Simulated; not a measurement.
**Sharvin conductance of Au (Fm-3m)**

Wanted: the ballistic conductance of Au (Fm-3m) along low-index directions, as a figure of merit for narrow wires.

Method: unnamed-code plane-wave DFT, PBE, JTH PAW files; ballistic transport by layer matching (Landauer), zero bias, in the unnamed code.

**1. Set-up**

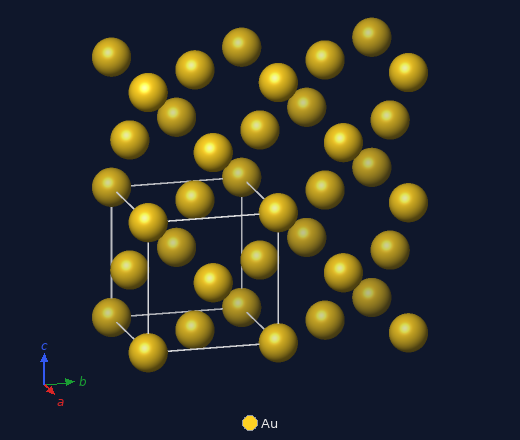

The starting structure, seen slightly off an axis (gold yellow). 1×2×2 cells are drawn. This picture shows the conventional cell, with its axes. Some periodic images of atoms are drawn too.

Coordinates:

```cif
data_structure
_symmetry_space_group_name_H-M 'P 1'
_symmetry_Int_Tables_number 1
_cell_length_a 2.8779
_cell_length_b 2.8779
_cell_length_c 2.8779
_cell_angle_alpha 60.000
_cell_angle_beta 60.000
_cell_angle_gamma 60.000
_cell_volume 16.85
loop_
_atom_site_label
_atom_site_type_symbol
_atom_site_fract_x
_atom_site_fract_y
_atom_site_fract_z
_atom_site_occupancy
Au1 Au 0.00000 0.00000 0.00000 1
```

**2. The bulk crystal**

A single point of the primitive cell comes first: the pressure and the density of states show where the cell and the Fermi level stand, and the states by energy give velocity sums over the whole Fermi surface.

input.yaml

```yaml
crystal:
  lattice:
    - [0.0, 2.035, 2.035]
    - [2.035, 0.0, 2.035]
    - [2.035, 2.035, 0.0]
  atoms:
    - { symbol: Au, position: [0.0, 0.0, 0.0] }
hamiltonian:
  xc: pbe
  pseudopotentials: { kind: paw, source: jth }
scf:
  occupations: { method: fermi_dirac, width: 0.1 }
kpoints:
  mp_grid: { grid: [17, 17, 17] }
output:
  states_by_energy: { minimum_broadening: 0.025 }
  dos: { projected: false, e_range: [-8, 6], de: 0.05 }
  forces: true
  stress: true
```

Launch:

```console
dft run input.yaml --threads 2 --pin off --max-ram 4096MiB --backend cpu --events-out ev --progress --plain --runs-dir out
```

Numbers of over 12 decimals in the logs are rounded to 6 here.

Output:

```text
Warning: <dir> the checks of this Au dataset prove no rule for summing its radial tables, as where they were carried onto another mesh than they were made on, and Gregory's rule is taken, under which a leading mesh point left out moves its sums only by what lay on the interval it spanned. That does not make them correct, and they differ from Quantum ESPRESSO's on this file; a re-export a fraction of a mesh step off can move them. hamiltonian.pseudopotentials.radial_quadrature: simpson_from_first_knot sums it by `pw.x`'s rule; on a PAW file no value gives `pw.x`'s numbers. What more to know: hamiltonian.pseudopotentials.radial_quadrature, in the input reference
Engine: dft, x86_64-unknown-linux-gnu
Pseudopotentials: kind: paw
Pseudopotential: Au, paw, valence charge 11, recommended cutoff 750 eV (normal), Au.paw
Functional definition: PBE
  parameter kappa = 0.804
  parameter beta = 0.066725
  exchange = pbe_x(kappa = kappa, mu = beta*pi^2/3)
  correlation = pbe_c(beta = beta)
Crystal: 1 atoms, lattice volume = 16.855 Å³
Basis set: ecut = 750 eV, 749 PW (Γ), exchange–correlation on 54×54×54 points (8 copies of the dense FFT grid, shifted against one another)
Bands: 10, of which v1, the nominal top of the filled ones, is band 6 counted from 1 (5 counted from 0)
Symmetry: 48 space group operations
Space group: Fm-3m (ITA 225), of the structure as read, at distance tolerance 2.6e-5 Å
k-points: 165 of 4913
Non-local potential: Au, projectors of the file, l = 0: 2, l = 1: 2, l = 2: 2
PAW form: soft (Blöchl's): semilocal exchange-correlation on the pseudo side does not see the compensation charge
PAW one-centre angular grid: Au, 590 points (default); XC on 64 Gauss nodes
Initial density: superposition of atomic densities (chi_scale 0.1, normalization cell)
Initial wavefunctions: pseudopotential atomic-orbital guess
Functional: x = pbe(κ = 0.804, μ = 0.219515), c = pbe(β = 0.066725)
SCF iter   1: F=—  HF=-10546.381669 eV  |F-HF|=—  |Δ(HF+E_count)|=         —  Δρ=5.99e-2  dr2=6.76e-1  ethr=3.10e-3  ⟨swp⟩=9.3  Hψ=18859  notcnv=0
preconditioner: auto → none  [metal: Δε(μ)=0.050 eV  Ē_g=15.867 eV  σ=0.100 eV  W_gap=0.13  n_scr=0 (ndim 8)  ℏωp=30.0 eV  f_vac=0.000  D(μ)=0.27/eV (n_scr^D=0)]
SCF iter   2: F=—  HF=-10546.147628 eV  |F-HF|=—  |Δ(HF+E_count)|=   2.34e-1  Δρ=1.70e-2  dr2=1.39e-2  ethr=3.10e-3  ⟨swp⟩=2.8  Hψ=4410  notcnv=0  defer=15
SCF iter   3: F=—  HF=-10546.133210 eV  |F-HF|=—  |Δ(HF+E_count)|=   1.44e-2  Δρ=7.01e-3  dr2=5.31e-3  ethr=1.27e-4  ⟨swp⟩=2.7  Hψ=3274  notcnv=0  defer=15
SCF iter   4: F=—  HF=-10546.130267 eV  |F-HF|=—  |Δ(HF+E_count)|=   2.94e-3  Δρ=2.87e-4  dr2=4.24e-6  ethr=4.83e-5  ⟨swp⟩=1.0  Hψ=1641  notcnv=0  defer=15
SCF iter   5: F=—  HF=-10546.130292 eV  |F-HF|=—  |Δ(HF+E_count)|=   2.53e-5  Δρ=2.56e-4  dr2=3.59e-6  ethr=9.09e-10  ⟨swp⟩=11.7  Hψ=13033  notcnv=0
SCF iter   6: F=—  HF=-10546.130290 eV  |F-HF|=—  |Δ(HF+E_count)|=   1.53e-6  Δρ=8.73e-5  dr2=4.93e-7  ethr=3.26e-8  ⟨swp⟩=2.2  Hψ=2652  notcnv=0
SCF iter   7: F=-10546.130290 eV  HF=-10546.130290 eV  |F-HF|=8.22e-8  |Δ(HF+E_count)|=   4.19e-7  Δρ=2.62e-5  dr2=3.74e-8  ethr=9.09e-10  ⟨swp⟩=6.1  Hψ=8615  notcnv=0
SCF 1 converged in 7 iterations: F = -10546.130290 eV  dr2 = 3.74e-8
  greatest PAW one-centre occupation: 0.880 electrons in one spin orbital (limit 2), on the Au atom at site 0 (counted from 0), in its partial waves of l = 2
NSCF: frozen V_eff on 8 k-points
SCF converged after 7 iterations
Free energy (F): -10546.130290 eV
Harris-Foulkes:  -10546.130290 eV  (|F-HF|=8.22e-8)
Internal energy: -10546.120836 eV  (E = F + TS)
E sigma→0 (E₀):  -10546.125563 eV
Entropy (-TS):   -0.009453 eV (-9.453 meV/atom)
Fermi energy:    16.429313 eV
--- Per-component energies (eV) ---
  E_band       = 132.479416
  E_kinetic    = 253.043731
  E_local      = -279.184859  (includes V_loc(G=0)·N_el)
  E_nonlocal   = 215.514305
  E_hartree    = 97.751386
  E_xc         = -81.973512
  E_vxc        = -97.420506  (∫ρ·V_xc dr)
  E_paw        = -9769.887800  (= ΣΔE_a)
  E_vpaw       = -154.974494  (= ΣTr[D̂ρ^β])
  E_aug_tail   = 0.000066  (compensation charges beyond the density's cutoff)
  E_ewald      = -981.384152
  E_smearing   = -0.009453  (= −TS)
  E_closure    = -0.000000  (closes the sum)
  Σ components = -10546.130290   (vs F -10546.130290, Δ=0.00e0)
--- Forces (eV/Å), atoms counted from 1 ---
  atom   1  Au    -0.00000000     0.00000000     0.00000000
  max |Σ_I F_I| component: 2.77e-32 eV/Å
--- Stress (GPa, compression-positive) ---
       11.033973      -0.000000       0.000000
       -0.000000      11.033973      -0.000000
       -0.000000       0.000000      11.033973
  P = ⅓ Tr σ = 11.0340 GPa (110.340 kbar)
--- Band table (eV; the first three rows and the last of 165) ---
  k-point 0: bands = ["6.3624", "11.5870", "11.5870", "11.5870", "13.1306", "13.1306", "31.5277", "35.4890", "35.4890", "35.4890"]
  k-point 1: bands = ["6.4844", "11.5466", "11.6298", "11.6298", "13.1112", "13.1112", "31.6627", "34.6011", "35.6180", "35.6180"]
  k-point 2: bands = ["6.8394", "11.4467", "11.7392", "11.7392", "13.0746", "13.0746", "31.8832", "32.9487", "35.9708", "35.9708"]
  k-point 164: bands = ["10.2936", "10.9320", "11.2677", "13.0102", "14.6410", "20.7598", "22.6059", "23.1483", "26.0687", "39.2875"]
```

Wall time 79 s (2 threads of Intel Xeon Platinum 8488C (Sapphire Rapids), shared host); peak memory 0.93 GiB; 2.4 min of CPU time.

Numbers from this step:

```
free energy             : -10546.1303 eV
energy at zero smearing : -10546.1256 eV
Fermi energy            : 16.43 eV
pressure                : 11.03 GPa
```

The density of states has structure finer than the step of the table below, so its rows give means over 0.5 eV, whole bins alone (the curve runs from -8 to 6 eV). Peaks (eV: height): -6.65: 1.91, -4.55: 3.78, -4.00: 2.23, -3.40: 2.34, -2.10: 3.12.

Cut short of the highest computed levels, where the bands run out. The density of states by energy, zero at the Fermi level; means over each step:

| energy (eV) | density of states (states/eV a cell) |
| --- | --- |
| -7.5 | 0.475 |
| -7.0 | 1.22 |
| -6.5 | 1.78 |
| -6.0 | 1.34 |
| -5.5 | 1.81 |
| -5.0 | 2.03 |
| -4.5 | 2.74 |
| -4.0 | 1.62 |
| -3.5 | 2.03 |
| -3.0 | 1.65 |
| -2.5 | 1.86 |
| -2.0 | 2.00 |
| -1.5 | 0.279 |
| -1.0 | 0.287 |
| -0.5 | 0.280 |
| 0.0 | 0.284 |
| 0.5 | 0.278 |
| 1.0 | 0.280 |
| 1.5 | 0.271 |
| 2.0 | 0.258 |
| 2.5 | 0.258 |
| 3.0 | 0.285 |
| 3.5 | 0.356 |
| 4.0 | 0.265 |
| 4.5 | 0.263 |
| 5.0 | 0.341 |
| 5.5 | 0.388 |

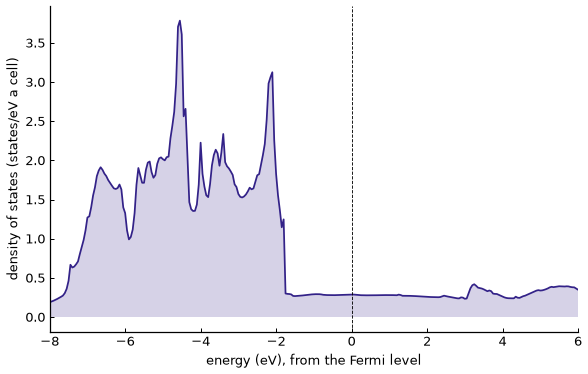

Density of states against energy.

The pressure of 11 GPa shows that this functional would expand the cell, by an amount that the stiffness sets; the lattice is kept as given.

**3. Current along the normal of (100)**

System of this step: Au. It takes space group Fm-3m (No. 225, cubic). Conventional cell: a = 4.070 Å, b = 4.070 Å, c = 4.070 Å, α = 90.00°, β = 90.00°, γ = 90.00°. Nearest to Au lie 12 Au at 2.88 Å. built on the (1 0 0) plane.

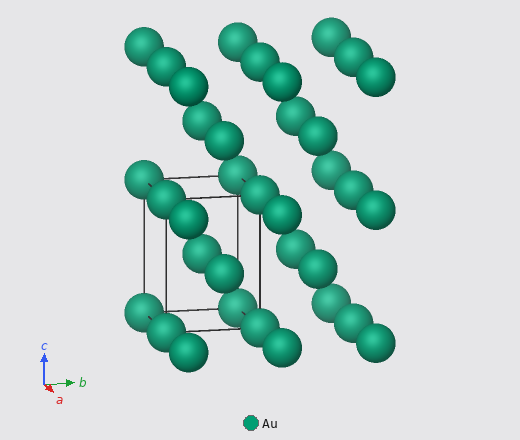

The cell of this step (gold teal). 2×2×2 cells are drawn. Some periodic images of atoms are drawn too.

input.yaml, the sections that differ from step 2:

```yaml
crystal:
  lattice:
    - [2.8779245994, 0.0, 0.0]
    - [0.0, 2.8779245994, 0.0]
    - [0.0, 0.0, 4.07]
  atoms:
    - { symbol: Au, position: [0.0, 0.0, 0.0] }
    - { symbol: Au, position: [0.5, 0.5, 0.5] }
kpoints:
  mp_grid: { grid: [14, 14, 10] }
output:
  transmission:
    leads: [[0, 0]]
    kmesh: [28, 28]
    e_range: [-0.27, 0.27]
    de: 0.036
# hamiltonian, scf: as in step 2
```

Output:

```text
[...]
Crystal: 2 atoms, lattice volume = 33.710 Å³
Basis set: ecut = 750 eV, 1539 PW (Γ)
Bands: 15, of which v1, the nominal top of the filled ones, is band 11 counted from 1 (10 counted from 0)
Symmetry: 32 space group operations
[...]
k-points: 216 of 1960
[...]
SCF iter   1: F=—  HF=-21092.763039 eV  |F-HF|=—  |Δ(HF+E_count)|=         —  Δρ=6.05e-2  dr2=1.38e0  ethr=3.10e-3  ⟨swp⟩=8.8  Hψ=27522  notcnv=0
[...]
SCF iter   7: F=-21092.260154 eV  HF=-21092.260154 eV  |F-HF|=5.82e-11  |Δ(HF+E_count)|=   3.46e-9  Δρ=9.18e-7  dr2=1.02e-10  ethr=4.55e-10  ⟨swp⟩=5.9  Hψ=16053  notcnv=0
SCF 1 converged in 7 iterations: F = -21092.260154 eV  dr2 = 1.02e-10
[...]
transmission: 84 of 840 steps passed
transmission: 168 of 840 steps passed
[...]
transmission: 840 of 840 steps passed
SCF converged after 7 iterations
Free energy (F): -21092.260154 eV
[...]
Internal energy: -21092.242348 eV  (E = F + TS)
E sigma→0 (E₀):  -21092.251251 eV
Entropy (-TS):   -0.017807 eV (-8.903 meV/atom)
Fermi energy:    16.366540 eV
[...]
--- Band table (eV; the first three rows and the last of 216) ---
  k-point 0: bands = [... 7 lower, 13.1331, 14.3109, 14.6844, 14.6844, 17.3474, 22.1991, 26.5478, 26.5478]
  k-point 1: bands = [... 7 lower, 13.1596, 14.2795, 14.5689, 14.5689, 16.5601, 23.1865, 26.7928, 26.7928]
  k-point 2: bands = [... 7 lower, 13.2372, 14.1891, 14.2542, 14.2542, 15.0881, 25.2730, 27.4916, 27.4916]
  k-point 215: bands = [... 7 lower, 12.9810, 14.6881, 14.6881, 21.1682, 21.1682, 22.7071, 22.7071, 22.7071]
--- Transmission ---
  basis      : 137 plane waves across, 7 finite elements along
  points     : 120, standing for a mesh of 28 x 28
  filling    : by the input's occupations and mesh, since the crystals that have channels conduct as metals do. If one of these is a semiconductor, that mesh has misplaced its level
  energies   : 16 from -0.270000 to 0.270000 eV about the Fermi level, 0.036000 eV apart; the leads are filled to 0.000000 eV, and channels, transmission and decay are at 0.018000 eV
  crystal 0  : Au2, at the sites [0, 0], period 4.0700 Å: whole cells are its period
    offset         : up to 0.0000 Å between an atom of the period and one for which it stands
    filled         : 4.0 meV under the level at which it is neutral
    channels       : 9.553571e-1 a spin
    conductance    : 8.8785e14 S/m² at 300 K; may be off by some 0.0 % by where its bands' edges are placed, 3.5 % from the k-mesh, 0.1 % from the distance to neutral
    slowest decay  : 0.0765 /Å at (0.4643, 0.4286)
```

Wall time 1.8 min (2 threads); peak memory 0.51 GiB.

Numbers from this step:

| Property | Result |
| --- | --- |
| free energy | -21092.2602 eV |
| energy at zero smearing | -21092.2513 eV |
| Fermi energy | 16.37 eV |
| cell area | 8.282 Å² |
| ballistic conductance of the lead | 8.88e14 S/m² |
| estimated errors of the lead's conductance | 0, 3.5, 0.1 % (band edges, k-mesh, distance from neutral) |
| lead conductance per cell | 0.9491 G₀ |

Per spin. Table of open channels, zone mean, lead by energy, zero at the Fermi level:

| energy (eV) | open channels, zone mean, lead |
| --- | --- |
| -0.270 | 0.915 |
| -0.234 | 0.904 |
| -0.198 | 0.915 |
| -0.162 | 0.925 |
| -0.126 | 0.925 |
| -0.090 | 0.935 |
| -0.054 | 0.945 |
| -0.018 | 0.945 |
| 0.018 | 0.955 |
| 0.054 | 0.955 |
| 0.090 | 0.955 |
| 0.126 | 0.966 |
| 0.162 | 0.966 |
| 0.198 | 0.976 |
| 0.234 | 0.966 |
| 0.270 | 0.991 |

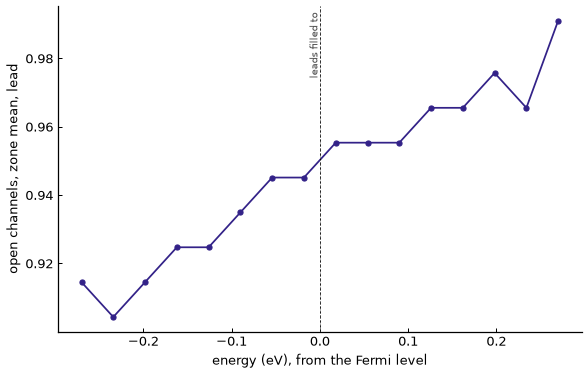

Open channels, zone mean, lead, plotted against energy.

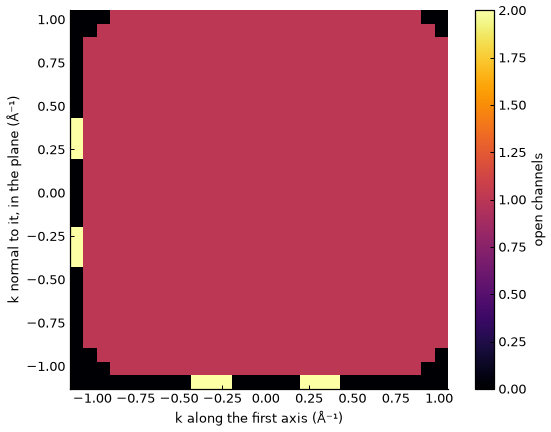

Open channels over k1 and k2. At -0.0180 eV from the Fermi level (the log's summary may quote the solved energy on the other side of it).

K parallel (0, 0); listed up to 1.5 Å⁻¹. Im kz of the slowest decaying states against energy, zero at the Fermi level:

| energy (eV) | decay 1 (Å⁻¹) | decay 2 (Å⁻¹) | decay 3 (Å⁻¹) | decay 4 (Å⁻¹) |
| --- | --- | --- | --- | --- |
| -0.270 | 0.461 | 0.879 | 0.909 | 0.933 |
| -0.234 | 0.465 | 0.884 | 0.911 | 0.940 |
| -0.198 | 0.469 | 0.889 | 0.912 | 0.946 |
| -0.162 | 0.473 | 0.894 | 0.913 | 0.952 |
| -0.126 | 0.477 | 0.899 | 0.915 | 0.958 |
| -0.090 | 0.481 | 0.904 | 0.916 | 0.963 |
| -0.054 | 0.485 | 0.909 | 0.918 | 0.969 |
| -0.018 | 0.488 | 0.914 | 0.919 | 0.975 |
| 0.018 | 0.492 | 0.919 | 0.920 | 0.980 |
| 0.054 | 0.495 | 0.921 | 0.924 | 0.986 |
| 0.090 | 0.499 | 0.923 | 0.929 | 0.991 |
| 0.126 | 0.502 | 0.924 | 0.934 | 0.996 |
| 0.162 | 0.505 | 0.925 | 0.939 | 1.00 |
| 0.198 | 0.508 | 0.926 | 0.944 | 1.01 |
| 0.234 | 0.511 | 0.928 | 0.949 | 1.01 |
| 0.270 | 0.514 | 0.929 | 0.955 | 1.02 |

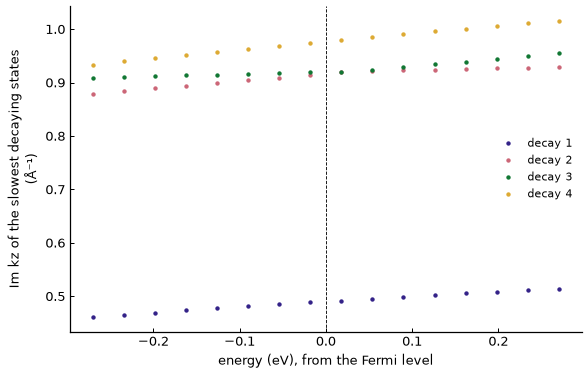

Im kz of the slowest decaying states against energy.

The program's largest error estimate for it is 3.5 %, from the k-mesh.

By hand: G/A = G0 N/A = 7.748×10⁻⁵ S × 0.9491 / 8.282×10⁻²⁰ m² = 0.888×10¹⁵ S/m², with N the thermal mean of the channels per spin.

[end of part 1 of 2]

[Logs are printed without paths, hosts, clocks, repeated set-up lines and the standing remarks that a program may print on its own settings, such as how far it seeks lower states.]

[Hosts, paths, dates, database ids (printed as entryN), source tags and the programs' standing remarks are cut or masked in the printed files.]
